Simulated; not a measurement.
**Run report: Na₄FeC₂, geometry relaxation (part 1 of 3)**

The run: geometry relaxation of Na₄FeC₂ (P4/mmm, 7 atoms in the cell). Method and program: DFT PBE, scalar-relativistic, plane waves, PAW, spin-polarised.

The structure was made by a generator, so it may or may not be a known phase. Figures and captions count atoms from 1; the log counts them from 0 in places.

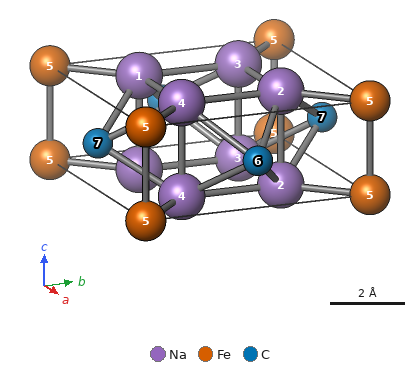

*The input geometry (ball-and-stick view of the cell of the calculation, seen slightly off an axis; atoms are numbered from 1 in the order of the input). An atom can appear more than once, as a periodic image.*

Results in brief:

```json
{"quantity": "outcome", "value": "converged"}
{"quantity": "space group (tolerance 0.01 Å)", "value": "P4/mmm (123)"}
{"quantity": "electrons treated", "value": "60"}
{"quantity": "free energy", "value": "−10916.4608 eV"}
{"quantity": "Fermi energy", "value": "5.417 eV"}
{"quantity": "gap on the k-point mesh", "value": "none (metallic)"}
{"quantity": "net moment of the cell", "value": "4.27 μB"}
{"quantity": "integrated absolute moment", "value": "4.40 μB"}
{"quantity": "pressure", "value": "0.01 GPa"}
{"quantity": "final volume", "value": "119.20 Å³"}
{"quantity": "largest force (length of the vector) at the end", "value": "under 0.001 eV/Å"}
{"quantity": "final cell", "value": "a = 6.778 Å, b = 6.778 Å, c = 2.595 Å, α = 90.00°, β = 90.00°, γ = 90.00°"}
{"quantity": "hardware", "value": "1 thread of AMD EPYC (Zen 3), 24 GiB of memory available, shared host"}
{"quantity": "wall time", "value": "5.3 min"}
{"quantity": "peak memory", "value": "0.8 GiB"}
```

The input:
```yaml
crystal:
  lattice:
    - [6.6726326524, 0.0, 0.0]
    - [0.0, 6.6726326524, 0.0]
    - [0.0, 0.0, 2.668002426]
  atoms:
    - { symbol: Na, position: [0.2788185055, 0.2788185055, 0.0] }
    - { symbol: Na, position: [0.7211814945, 0.7211814945, 0.0] }
    - { symbol: Na, position: [0.2788185055, 0.7211814945, 0.0] }
    - { symbol: Na, position: [0.7211814945, 0.2788185055, 0.0] }
    - { symbol: Fe, position: [0.0, 0.0, 0.0], spin: 3.36 }
    - { symbol: C, position: [0.0, 0.5, 0.5], spin: 0.32 }
    - { symbol: C, position: [0.5, 0.0, 0.5], spin: 0.32 }
basis:
  ecutwfc: 420
kpoints:
  mp_grid: { grid: [6, 6, 14] }
hamiltonian:
  xc: pbe
scf:
  occupations: { method: gaussian, width: 0.1 }
output:
  forces: true
  stress: true
  eigenvalues: true
  populations: true
  write_density: true
  write_potential: true
  elf: true
  volumetric_format: npy
magnetization:
  spin_polarized: true
relax:
  adjacent_minimum: "off"
  f_tol: 0.01
  max_steps: 80
  cell: { stress_tol: 0.05 }
```

Command:
```bash
dft run input.yaml --threads 1 --pin off --max-ram 2560MiB --backend cpu --events-out ev --progress --plain --runs-dir out
```

Output:
```
Engine: dft, x86_64-unknown-linux-gnu
Pseudopotentials: kind: paw
Pseudopotential: Na, paw, valence charge 9, recommended cutoff 420 eV (normal), Na.paw
Pseudopotential: Fe, paw, valence charge 16, recommended cutoff 420 eV (normal), Fe.paw
Pseudopotential: C, paw, valence charge 4, recommended cutoff 420 eV (normal), C.paw
Functional definition: PBE
  parameter kappa = 0.804
  parameter beta = 0.06672455060314922
  exchange = pbe_x(kappa = kappa, mu = beta*pi^2/3)
  correlation = pbe_c(beta = beta)
Crystal: 7 atoms, lattice volume = 118.790 Å³
Basis set: ecut = 420 eV, 2321 PW (Γ), exchange–correlation on 90×90×36 points (8 copies of the dense FFT grid, shifted against one another)
Bands: 39, of which v1, the nominal top of the filled ones, is band 30 counted from 1 (29 counted from 0)
Symmetry: 16 space group operations
Space group: P4/mmm (ITA 123), of the structure as read, at distance tolerance 4.9e-5 Å
Magnetic group: BNS 123.339 (UNI 999), of the structure as read, at distance tolerance 4.9e-5 Å
k-points: 80 of 504
Non-local potential: Na, projectors of the file, l = 0: 3, l = 1: 2, l = 2: 1
Non-local potential: Fe, projectors of the file, l = 0: 3, l = 1: 2, l = 2: 3, l = 3: 1
Non-local potential: C, projectors of the file, l = 0: 2, l = 1: 2, l = 2: 1
PAW form: soft (Blöchl's): semilocal exchange-correlation on the pseudo side does not see the compensation charge
PAW one-centre angular grid: Na, 110 points (default); XC on 64 Gauss nodes
PAW one-centre angular grid: Fe, 590 points (default); XC on 64 Gauss nodes
PAW one-centre angular grid: C, 110 points (default); XC on 64 Gauss nodes
Initial density: superposition of atomic densities (chi_scale 0.1, normalization cell, long waves kept (reshape's long-wave potential 0.11 eV rms))
Starting moments: Σ|m| = 4 μB on 3 of 7 sites
Initial wavefunctions: pseudopotential atomic-orbital guess
Functional: x = pbe(κ = 0.804, μ = 0.2195149727645171), c = pbe(β = 0.06672455060314922)
SCF iter   1: F=—  HF=-10915.886803 eV  |F-HF|=—  |Δ(HF+E_count)|=         —  Δρ=2.24e-2 (↑2.24e-2 ↓1.93e-2)  dr2=2.33e0  dr2_m=4.33e-2  M=3.686 μB ∫|m|=3.751 μB  β_m=0.30  ethr=3.10e-3  ⟨swp⟩=5.7  Hψ=21728  notcnv=0
Mixer restart at iter 1: flushing history
preconditioner: auto → Kerker (q_TF=auto, 2.435 Å⁻¹)  [metal: Δε(μ)=0.005 eV  Ē_g=5.781 eV  σ=0.100 eV  W_gap=0.03  n_scr=22 (ndim 8)  ℏωp=15.2 eV  f_vac=0.000  D(μ)=7.91/eV (n_scr^D=86)]
spin=Collinear: Kerker preconditioning applied to the charge; magnetization (m = ρ↑ − ρ↓) channel mixes plain (no charge-response kernel on spin).
SCF iter   2: F=—  HF=-10915.865991 eV  |F-HF|=—  |Δ(HF+E_count)|=   2.08e-2  Δρ=1.39e-2 (↑1.39e-2 ↓1.29e-2)  dr2=9.54e-1  dr2_m=1.96e-2  M=3.690 μB ∫|m|=3.767 μB  β_m=0.54  ethr=3.10e-3  ⟨swp⟩=2.0  Hψ=8365  notcnv=0  defer=314
SCF iter   3: F=—  HF=-10916.240626 eV  |F-HF|=—  |Δ(HF+E_count)|=   3.75e-1  Δρ=5.84e-3 (↑4.74e-3 ↓5.84e-3)  dr2=1.56e-1  dr2_m=6.82e-3  M=3.719 μB ∫|m|=3.811 μB  β_m=0.77  ethr=1.59e-3  ⟨swp⟩=2.2  Hψ=8788  notcnv=0  defer=395
SCF iter   4: F=—  HF=-10916.426561 eV  |F-HF|=—  |Δ(HF+E_count)|=         —  Δρ=6.36e-3 (↑6.36e-3 ↓4.79e-3)  dr2=1.15e-1  dr2_m=1.40e-2  M=3.964 μB ∫|m|=4.063 μB  β_m=0.77  ethr=2.60e-4  ⟨swp⟩=2.0  Hψ=9887  notcnv=0  defer=405
Mixer restart at iter 4: flushing history
SCF iter   5: F=—  HF=-10916.438205 eV  |F-HF|=—  |Δ(HF+E_count)|=   1.16e-2  Δρ=7.87e-3 (↑4.54e-3 ↓7.87e-3)  dr2=1.33e-1  dr2_m=1.39e-2  M=4.037 μB ∫|m|=4.146 μB  β_m=0.72  ethr=1.92e-4  ⟨swp⟩=2.0  Hψ=11534  notcnv=0  defer=415
SCF iter   6: F=—  HF=-10916.439855 eV  |F-HF|=—  |Δ(HF+E_count)|=   1.65e-3  Δρ=3.66e-3 (↑3.66e-3 ↓3.58e-3)  dr2=3.34e-2  dr2_m=6.40e-3  M=4.111 μB ∫|m|=4.233 μB  β_m=0.69  ethr=1.92e-4  ⟨swp⟩=2.0  Hψ=12765  notcnv=0  defer=418
SCF iter   7: F=—  HF=-10916.440040 eV  |F-HF|=—  |Δ(HF+E_count)|=   1.84e-4  Δρ=1.96e-3 (↑1.08e-3 ↓1.96e-3)  dr2=6.20e-3  dr2_m=1.76e-3  M=4.149 μB ∫|m|=4.294 μB  β_m=0.90  ethr=5.56e-5  ⟨swp⟩=2.0  Hψ=8740  notcnv=0  defer=422
SCF iter   8: F=—  HF=-10916.442357 eV  |F-HF|=—  |Δ(HF+E_count)|=   2.32e-3  Δρ=9.57e-4 (↑9.57e-4 ↓8.50e-4)  dr2=3.50e-3  dr2_m=4.04e-4  M=4.167 μB ∫|m|=4.328 μB  β_m=0.85  ethr=1.03e-5  ⟨swp⟩=2.0  Hψ=9540  notcnv=0  defer=424
SCF iter   9: F=—  HF=-10916.442117 eV  |F-HF|=—  |Δ(HF+E_count)|=   2.41e-4  Δρ=6.23e-4 (↑1.19e-4 ↓6.23e-4)  dr2=8.10e-4  dr2_m=1.09e-4  M=4.186 μB ∫|m|=4.360 μB  β_m=0.92  ethr=5.83e-6  ⟨swp⟩=2.0  Hψ=10752  notcnv=0  defer=424
SCF iter  10: F=—  HF=-10916.442178 eV  |F-HF|=—  |Δ(HF+E_count)|=   6.17e-5  Δρ=1.39e-4 (↑1.36e-4 ↓1.39e-4)  dr2=1.04e-4  dr2_m=9.44e-6  M=4.179 μB ∫|m|=4.354 μB  β_m=0.88  ethr=1.35e-6  ⟨swp⟩=2.0  Hψ=7292  notcnv=0  defer=424
SCF iter  11: F=—  HF=-10916.442177 eV  |F-HF|=—  |Δ(HF+E_count)|=   1.28e-6  Δρ=1.03e-4 (↑5.76e-5 ↓1.03e-4)  dr2=2.91e-5  dr2_m=2.04e-6  M=4.177 μB ∫|m|=4.356 μB  β_m=0.94  ethr=1.73e-7  ⟨swp⟩=2.7  Hψ=10531  notcnv=0  defer=424
SCF iter  12: F=—  HF=-10916.442163 eV  |F-HF|=—  |Δ(HF+E_count)|=   1.43e-5  Δρ=3.93e-5 (↑3.93e-5 ↓3.65e-5)  dr2=2.68e-6  dr2_m=1.03e-6  M=4.177 μB ∫|m|=4.358 μB  β_m=0.97  ethr=4.86e-8  ⟨swp⟩=2.0  Hψ=7743  notcnv=0  defer=424
SCF iter  13: F=—  HF=-10916.442164 eV  |F-HF|=—  |Δ(HF+E_count)|=   1.54e-6  Δρ=2.93e-5 (↑1.01e-5 ↓2.93e-5)  dr2=1.11e-6  dr2_m=2.04e-7  M=4.176 μB ∫|m|=4.358 μB  β_m=0.98  ethr=4.47e-9  ⟨swp⟩=2.0  Hψ=8546  notcnv=0  defer=424
SCF iter  14: F=—  HF=-10916.442165 eV  |F-HF|=—  |Δ(HF+E_count)|=   3.50e-7  Δρ=5.52e-6 (↑3.18e-6 ↓5.52e-6)  dr2=3.59e-8  dr2_m=1.35e-8  M=4.175 μB ∫|m|=4.358 μB  β_m=0.99  ethr=1.85e-9  ⟨swp⟩=2.0  Hψ=9188  notcnv=0  defer=424
SCF iter  15: F=-10916.442165 eV  HF=-10916.442165 eV  |F-HF|=1.30e-9  |Δ(HF+E_count)|=   6.53e-8  Δρ=2.04e-6 (↑2.04e-6 ↓1.04e-6)  dr2=5.57e-9  dr2_m=1.98e-9  M=4.175 μB ∫|m|=4.358 μB  ethr=5.99e-11  ⟨swp⟩=10.3  Hψ=37929  notcnv=0
SCF 1 converged in 15 iterations: F = -10916.442165 eV  dr2 = 5.57e-9
  greatest PAW one-centre occupation: 1.004 electrons in one spin orbital (limit 2), on the Fe atom at site 4 (counted from 0), in its partial waves of l = 1
relax step   1: F+E_penalty+E_count = -10916.44216468 eV  Δ(F+E_penalty+E_count) = +0.000e0 eV  max|allowed force component| = 6.082e-3 eV/Å  Δτ_max = 0.0000 Å  P = +0.089 GPa  Ω = 118.790 Å³  (15 SCF iters, dr2 threshold 1.00e-7 eV, accepted)
Crystal: 7 atoms, lattice volume = 119.502 Å³
Basis set: ecut = 420 eV, 2361 PW (Γ), exchange–correlation on 90×90×36 points (8 copies of the dense FFT grid, shifted against one another)
Initial density: handed on by an earlier stage of this run
Starting moments: Σ|m| = 4 μB on 3 of 7 sites; this step starts from the density that it was given
Initial wavefunctions: those handed on with the density
iter 1 solved again at ethr=4.40e-6 eV; its pass at ethr=3.10e-3 eV (dr2=2.64e-3 eV) is discarded
SCF iter   1: F=—  HF=-10916.451776 eV  |F-HF|=—  |Δ(HF+E_count)|=         —  Δρ=8.25e-4 (↑6.51e-4 ↓8.25e-4)  dr2=2.59e-3  dr2_m=3.60e-4  M=4.211 μB ∫|m|=4.393 μB  β_m=0.65  ethr=4.40e-6  ⟨swp⟩=1.6  Hψ=27825  notcnv=0
preconditioner: auto → none  [metal: Δε(μ)=0.001 eV  Ē_g=5.826 eV  σ=0.100 eV  W_gap=0.01  n_scr=8 (ndim 8)  ℏωp=15.2 eV  f_vac=0.000  D(μ)=6.14/eV (n_scr^D=62)]
SCF iter   2: F=—  HF=-10916.452414 eV  |F-HF|=—  |Δ(HF+E_count)|=   6.38e-4  Δρ=7.51e-4 (↑6.51e-4 ↓7.51e-4)  dr2=7.06e-3  dr2_m=1.73e-4  M=4.226 μB ∫|m|=4.406 μB  β_m=0.28  ethr=4.31e-6  ⟨swp⟩=2.3  Hψ=8683  notcnv=0  recentre
SCF iter   3: F=—  HF=-10916.451576 eV  |F-HF|=—  |Δ(HF+E_count)|=   8.38e-4  Δρ=5.01e-4 (↑4.51e-4 ↓5.01e-4)  dr2=1.65e-4  dr2_m=1.87e-4  M=4.221 μB ∫|m|=4.402 μB  β_m=0.44  ethr=4.31e-6  ⟨swp⟩=2.0  Hψ=7658  notcnv=0
SCF iter   4: F=—  HF=-10916.451709 eV  |F-HF|=—  |Δ(HF+E_count)|=   1.33e-4  Δρ=3.14e-4 (↑2.61e-4 ↓3.14e-4)  dr2=5.49e-5  dr2_m=6.82e-5  M=4.234 μB ∫|m|=4.415 μB  β_m=0.45  ethr=2.75e-7  ⟨swp⟩=2.0  Hψ=11006  notcnv=0
SCF iter   5: F=—  HF=-10916.451768 eV  |F-HF|=—  |Δ(HF+E_count)|=   5.86e-5  Δρ=1.55e-4 (↑1.08e-4 ↓1.55e-4)  dr2=7.88e-6  dr2_m=1.55e-5  M=4.247 μB ∫|m|=4.428 μB  β_m=0.73  ethr=9.15e-8  ⟨swp⟩=2.0  Hψ=11165  notcnv=0
SCF iter   6: F=—  HF=-10916.451796 eV  |F-HF|=—  |Δ(HF+E_count)|=   2.86e-5  Δρ=5.69e-5 (↑5.69e-5 ↓3.75e-5)  dr2=1.42e-5  dr2_m=1.16e-6  M=4.261 μB ∫|m|=4.442 μB  β_m=0.67  ethr=1.31e-8  ⟨swp⟩=2.2  Hψ=11269  notcnv=0
SCF iter   7: F=—  HF=-10916.451797 eV  |F-HF|=—  |Δ(HF+E_count)|=   1.16e-6  Δρ=3.99e-5 (↑3.99e-5 ↓2.17e-5)  dr2=3.75e-6  dr2_m=7.43e-7  M=4.262 μB ∫|m|=4.443 μB  β_m=0.62  ethr=1.31e-8  ⟨swp⟩=2.0  Hψ=7977  notcnv=0
SCF iter   8: F=—  HF=-10916.451798 eV  |F-HF|=—  |Δ(HF+E_count)|=   2.04e-7  Δρ=1.47e-5 (↑1.47e-5 ↓1.44e-5)  dr2=4.68e-7  dr2_m=1.95e-7  M=4.261 μB ∫|m|=4.443 μB  β_m=0.81  ethr=6.26e-9  ⟨swp⟩=2.0  Hψ=7703  notcnv=0
SCF iter   9: F=—  HF=-10916.451798 eV  |F-HF|=—  |Δ(HF+E_count)|=   3.07e-7  Δρ=6.17e-6 (↑5.62e-6 ↓6.17e-6)  dr2=6.20e-8  dr2_m=2.83e-8  M=4.261 μB ∫|m|=4.443 μB  β_m=0.80  ethr=7.80e-10  ⟨swp⟩=2.4  Hψ=9271  notcnv=0
SCF iter  10: F=—  HF=-10916.451798 eV  |F-HF|=—  |Δ(HF+E_count)|=   6.70e-8  Δρ=1.97e-6 (↑1.72e-6 ↓1.97e-6)  dr2=5.44e-9  dr2_m=2.76e-9  M=4.261 μB ∫|m|=4.443 μB  β_m=0.90  ethr=1.03e-10  ⟨swp⟩=2.0  Hψ=10046  notcnv=0
SCF iter  11: F=—  HF=-10916.451798 eV  |F-HF|=—  |Δ(HF+E_count)|=   3.76e-8  Δρ=1.84e-5 (↑2.94e-6 ↓1.84e-5)  dr2=7.15e-7  dr2_m=9.10e-8  M=4.261 μB ∫|m|=4.443 μB  β_m=0.88  ethr=9.06e-12  ⟨swp⟩=2.5  Hψ=11172  notcnv=0
SCF iter  12: F=-10916.451798 eV  HF=-10916.451798 eV  |F-HF|=2.33e-7  |Δ(HF+E_count)|=   1.32e-8  Δρ=1.01e-5 (↑1.99e-6 ↓1.01e-5)  dr2=2.49e-7  dr2_m=2.31e-8  M=4.260 μB ∫|m|=4.443 μB  ethr=9.06e-12  ⟨swp⟩=6.2  Hψ=33870  notcnv=0
SCF 2 converged in 12 iterations: F = -10916.451798 eV  dr2 = 2.49e-7
[... from here on the iterations of each SCF are left out, up to the last one ...]
relax step   2: F+E_penalty+E_count = -10916.45179776 eV  Δ(F+E_penalty+E_count) = -9.633e-3 eV  max|allowed force component| = 8.568e-3 eV/Å  Δτ_max = 0.0075 Å  P = -0.060 GPa  Ω = 119.502 Å³  energy of the carried Pulay correction = -4.575e-4 eV  (12 SCF iters, dr2 threshold 7.00e-7 eV, accepted)
Crystal: 7 atoms, lattice volume = 119.130 Å³
Basis set: ecut = 420 eV, 2341 PW (Γ), exchange–correlation on 90×90×36 points (8 copies of the dense FFT grid, shifted against one another)
preconditioner: auto → none  [metal: Δε(μ)=0.005 eV  Ē_g=5.840 eV  σ=0.100 eV  W_gap=0.03  n_scr=8 (ndim 8)  ℏωp=15.2 eV  f_vac=0.000  D(μ)=6.45/eV (n_scr^D=62)]
the search or the solves at the SCF's close seem to have found levels that the self-consistency loop had missed (the run counts 1). By its estimate they hold under 1e-12 electrons; where the run keeps them, the occupations were computed again with them
SCF 3 converged in 12 iterations: F = -10916.458774 eV  dr2 = 2.46e-7
relax step   3: F+E_penalty+E_count = -10916.45877401 eV  Δ(F+E_penalty+E_count) = -6.976e-3 eV  max|allowed force component| = 3.590e-2 eV/Å  Δτ_max = 0.0063 Å  P = -0.057 GPa  Ω = 119.130 Å³  energy of the carried Pulay correction = -3.696e-4 eV  (12 SCF iters, dr2 threshold 7.00e-7 eV, accepted)
Crystal: 7 atoms, lattice volume = 119.442 Å³
Basis set: ecut = 420 eV, 2373 PW (Γ), exchange–correlation on 90×90×36 points (8 copies of the dense FFT grid, shifted against one another)
preconditioner: auto → Kerker (q_TF=auto, 2.433 Å⁻¹)  [metal: Δε(μ)=0.006 eV  Ē_g=5.863 eV  σ=0.100 eV  W_gap=0.03  n_scr=22 (ndim 8)  ℏωp=15.2 eV  f_vac=0.000  D(μ)=6.68/eV (n_scr^D=62)]
spin=Collinear: Kerker preconditioning applied to the charge; magnetization (m = ρ↑ − ρ↓) channel mixes plain (no charge-response kernel on spin).
SCF 4 converged in 11 iterations: F = -10916.457112 eV  dr2 = 5.51e-9
relax step   4: F+E_penalty+E_count = -10916.45711161 eV  Δ(F+E_penalty+E_count) = +1.662e-3 eV  max|allowed force component| = 4.949e-2 eV/Å  Δτ_max = 0.0300 Å  P = +0.034 GPa  Ω = 119.442 Å³  energy of the carried Pulay correction = -5.862e-4 eV  (11 SCF iters, dr2 threshold 8.05e-8 eV, rejected (line search))
Crystal: 7 atoms, lattice volume = 119.202 Å³
preconditioner: auto → Kerker (q_TF=auto, 2.433 Å⁻¹)  [metal: Δε(μ)=0.004 eV  Ē_g=5.859 eV  σ=0.100 eV  W_gap=0.02  n_scr=22 (ndim 8)  ℏωp=15.2 eV  f_vac=0.000  D(μ)=6.34/eV (n_scr^D=62)]
spin=Collinear: Kerker preconditioning applied to the charge; magnetization (m = ρ↑ − ρ↓) channel mixes plain (no charge-response kernel on spin).
the search or the solves at the SCF's close seem to have found levels that the self-consistency loop had missed (the run counts 3). By its estimate they hold under 1e-12 electrons; where the run keeps them, the occupations were computed again with them
SCF 5 converged in 14 iterations: F = -10916.459927 eV  dr2 = 1.17e-11
relax step   5: F+E_penalty+E_count = -10916.45992670 eV  Δ(F+E_penalty+E_count) = -1.153e-3 eV  max|allowed force component| = 3.182e-4 eV/Å  Δτ_max = 0.0118 Å  P = +0.000 GPa  Ω = 119.202 Å³  energy of the carried Pulay correction = -4.204e-4 eV  (14 SCF iters, accepted)
Basis set: ecut = 420 eV, 2341 PW (Γ), exchange–correlation on 96×96×36 points (8 copies of the dense FFT grid, shifted against one another)
Initial wavefunctions: pseudopotential atomic-orbital guess (no wavefunctions were taken with the density)
iter 1 solved again at ethr=1.41e-7 eV; its pass at ethr=3.10e-3 eV (dr2=8.48e-5 eV) is discarded
```
